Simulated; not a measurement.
**BPHS (doublet): geometry optimisation**

Aim: relax a generated start of BPHS (doublet) and see which bonds hold.

Computed with an electronic-structure code, Gaussian basis. Level: UKS PBE0/def2-TZVP.

## (1) Starting geometry

4 atoms, charge 0, spin multiplicity 2.

Atoms are counted from 1 here; the program's logs count them from 0.

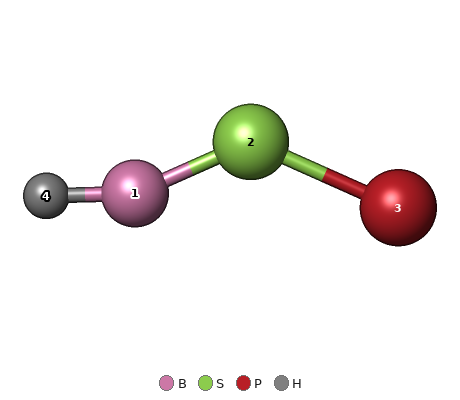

The starting geometry (boron pink, sulfur green, phosphorus red, hydrogen grey); atoms are numbered from 1 in the order of the file.

The start was built by rule and, where that kept it together, relaxed with GFN2-xTB. Sticks and bond lists go by distance. 

## (2) The run

in.yaml reads:

```yaml
crystal:
  periodic: [false, false, false]
  atoms:
    - {symbol: B, position_ang: [-2.038140, 0.072553, -0.000825]}
    - {symbol: S, position_ang: [-0.466151, 0.526772, 0.004900]}
    - {symbol: P, position_ang: [1.297244, -0.577132, -0.004771]}
    - {symbol: H, position_ang: [-3.173854, 0.199069, -0.000426]}
basis:
  gaussian: {orbitals: def2-TZVP}
magnetization: {spin_polarized: true, initial_magnetization: 1}
hamiltonian: {xc: pbe0}
relax: {f_tol: 0.004, max_steps: 80}
```

The run is started by

```
dft run in.yaml --threads 1 --pin off --events-out ev --progress --plain --max-ram 2176MiB
```

Standard output (excerpt; [...] marks lines left out):

```text
Functional definition: PBE0
  name "PBE0"
  cite "Adamo & Barone, J. Chem. Phys. 110, 6158 (1999) doi:10.1063/1.478522"
  cite "Perdew, Burke & Ernzerhof, Phys. Rev. Lett. 77, 3865 (1996) doi:10.1103/PhysRevLett.77.3865"
  parent pbe
[...]
766 factors; their error is unknown
[...]
mean field -20805.90865368 eV, -764.6030402714 hartree, gradient 2.4e-8 eV, S^2 0.832964; 8 other end points of the search recorded, 0 dependent functions left out
[...]
reference -20805.90868064 eV, -764.6030412621 hartree; 19, 18 occupied and 92, 93 virtual orbitals, 766 factors
WARN: the results are in doubt because the forces break the atoms' symmetry
relax step   1: F+E_penalty+E_count = -20805.90865368 eV  Δ(F+E_penalty+E_count) = +0.000e0 eV  max|allowed force component| = 9.462e-1 eV/Å  Δτ_max = 0.0000 Å  (323 SCF iters, accepted)
[...]
relax step   7: F+E_penalty+E_count = -20805.97605482 eV  Δ(F+E_penalty+E_count) = -2.163e-3 eV  max|allowed force component| = 4.122e-1 eV/Å  Δτ_max = 0.0342 Å  (83 SCF iters, accepted)
[...]
relax step  13: F+E_penalty+E_count = -20805.98140185 eV  Δ(F+E_penalty+E_count) = -2.209e-4 eV  max|allowed force component| = 2.634e-2 eV/Å  Δτ_max = 0.0148 Å  (132 SCF iters, accepted)
[...]
relax step  19: F+E_penalty+E_count = -20806.88082730 eV  Δ(F+E_penalty+E_count) = -5.102e-1 eV  max|allowed force component| = 2.085e0 eV/Å  Δτ_max = 0.1948 Å  (72 SCF iters, accepted)
[...]
relax step  25: F+E_penalty+E_count = -20809.03399368 eV  Δ(F+E_penalty+E_count) = -7.055e-4 eV  max|allowed force component| = 9.382e-3 eV/Å  Δτ_max = 0.0100 Å  (36 SCF iters, accepted)
[...]
relax step  26: F+E_penalty+E_count = -20809.03399688 eV  Δ(F+E_penalty+E_count) = -3.200e-6 eV  max|allowed force component| = 9.079e-4 eV/Å  Δτ_max = 0.0004 Å  (25 SCF iters, accepted)
766 factors; their error is unknown
[...]
mean field -20809.03399688 eV, -764.7178945156 hartree, gradient 5.0e-5 eV, S^2 0.763294; 1 other end points of the search recorded, 0 dependent functions left out
[...]
reference -20809.03402166 eV, -764.7178954260 hartree; 19, 18 occupied and 92, 93 virtual orbitals, 766 factors
Total energy: -20809.03402166 eV, -764.7178954260 hartree
Atom 0 at    -1.510686    -0.077266     0.011486 Å, force     0.000253    -0.000187    -0.000062 eV/Å
Atom 1 at    -0.366372     1.282249    -0.081628 Å, force    -0.000322     0.000871    -0.000036 eV/Å
Atom 2 at     0.180935    -0.774585     0.039154 Å, force     0.000620    -0.000908     0.000069 eV/Å
Atom 3 at    -2.684779    -0.209135     0.029866 Å, force    -0.000551     0.000224     0.000030 eV/Å
Dipole moment:    -0.098897    -0.020495     0.002125 e Å
```

Run time: 2.3 min. Hardware: 1 thread of Intel Xeon 6975P-C, shared host; peak memory 0.33 GiB.

The steps of the relaxation: (the energy doesn't fall at every step)

```
step  energy from step 1 (eV)  largest force component (eV/Å)
   1                   0.0000                          0.9462
   2                  -0.0470                          0.2741
   3                   0.0101                          1.1439
   4                  -0.0533                          0.2678
   5                  -0.0577                          0.0784
   6                  -0.0652                          0.3366
   7                  -0.0674                          0.4122
   8                   0.0017                          1.2796
   9                  -0.0710                          0.1597
  10                  -0.0721                          0.0451
  11                  -0.0725                          0.0249
  12                  -0.0725                          0.0166
  13                  -0.0727                          0.0263
  14                  -0.0731                          0.0294
  15                  -0.0736                          0.0247
  16                  -0.0741                          0.0355
  17                  -0.1353                          1.1260
  18                  -0.4619                          1.5550
  19                  -0.9722                          2.0847
  20                  -1.7411                          2.5528
  21                  -2.7080                          2.2796
  22                  -3.0358                          2.7881
  23                  -3.0945                          0.6631
  24                  -3.1246                          0.0775
  25                  -3.1253                          0.0094
  26                  -3.1253                          0.0009
```

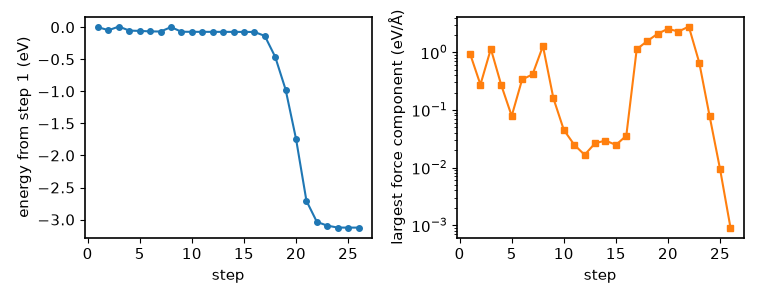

Energy and largest force along the relaxation.

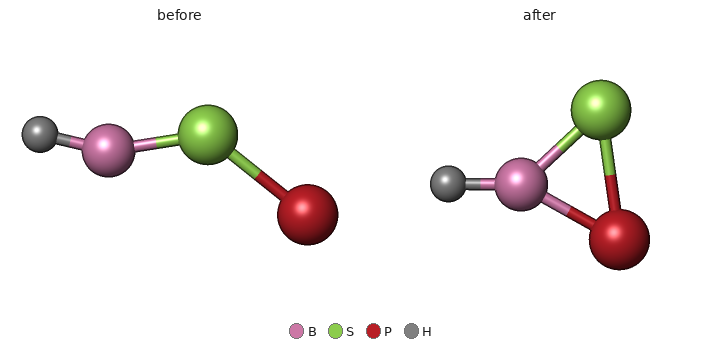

The geometry before (left) and after (right).

Bonds that changed most:

```
 bond  before (Å)  after (Å)  change (Å)
B1–P3       3.398      1.830      -1.568
B1–S2       1.636      1.779      +0.143
S2–P3       2.080      2.132      +0.051
B1–H4       1.143      1.182      +0.039
```

Mulliken charges at the end point, from the report:

```
atom  value (e)
  B1       0.03
  S2      -0.08
  P3      -0.03
  H4       0.07
```

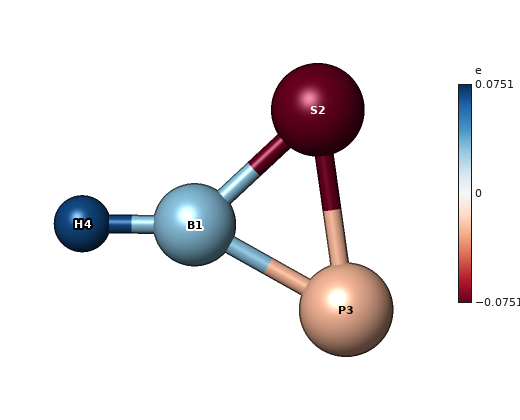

Mulliken charges at the end point, from the report, as colours on the atoms.

At the end: Bond lengths: B1–S2 1.779 Å, B1–P3 1.830 Å, B1–H4 1.182 Å, S2–P3 2.132 Å. Angles: S2–B1–P3 72.4°, S2–B1–H4 136.5°, P3–B1–H4 151.1°, B1–S2–P3 54.9°, B1–P3–S2 52.7°.

## (3) Outcome

```
                  quantity           value
                     steps              26
             energy gained        3.125 eV
shift from the start (rms)         0.802 Å
              total energy  -20809.0340 eV
             dipole moment          0.49 D
                      ⟨S²⟩           0.763
```

What this shows: By distance, B1–P3 formed. B1–P3 went from 3.398 to 1.830 Å. No vibrations were run, so this is a stationary point, not a proven minimum, and this spin need not be the ground state's.
